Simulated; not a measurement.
System: CoTe, space group P6_3/mmc (No. 194), 4 atoms in the cell, CoTe type.

```
Co Te
1.0
     3.88600    0.00000    0.00000
    -1.94300    3.36537    0.00000
     0.00000    0.00000    5.36000
Co Te
2 2
Direct
  0.00000 0.00000 0.00000
  0.00000 0.00000 0.50000
  0.33333 0.66667 0.25000
  0.66667 0.33333 0.75000
```

Computed with an electronic-structure code: DFT PBE+U+J, spin-orbit coupling, plane waves, PAW, U = 2 eV, J = 0.9 eV on Co atom 1 d; U = 2 eV, J = 0.9 eV on Co atom 2 d, 6×6×4 k mesh.

How will the Co d shell be filled?

Counting eigenvalues over 0.6 as filled, Co has 8 filled d states (d⁸); the eigenvalues sum to 8.0. The small eigenvalues come from mixing with neighbours' orbitals.

The run is magnetic, with a net spin moment of 2.3 μB a cell, so time reversal doesn't pair the spinor levels. Start of the run: natural orbitals of the symmetric run, filled by rank. Such runs often end in metastable states, so this need not be the lowest one. The shell occupations typed at the start changed during the run. The cell is at 10 GPa in this functional.

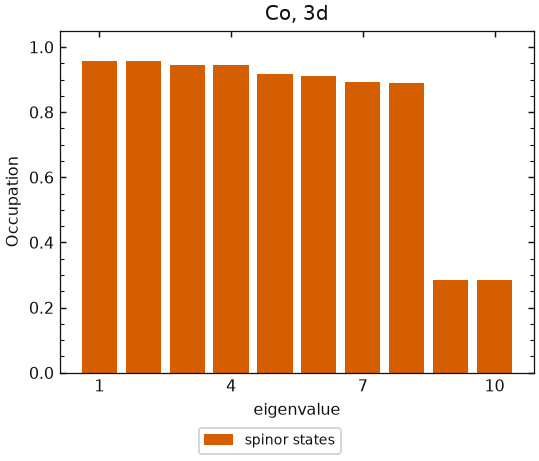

Eigenvalues of the local occupation matrix of the d shell (Löwdin-orthogonalised atomic projectors).

Run time: the run behind this (4 atoms in its input) took 43 s on 4 threads of AMD EPYC 7B13 (Zen 3), with a peak memory of 1.2 GiB. Command: `dft run input.yaml --threads 4 --pin off --max-ram 6144MiB --backend cpu --events-out ev --progress --plain --runs-dir out`. The host was shared, and the program was a development build.
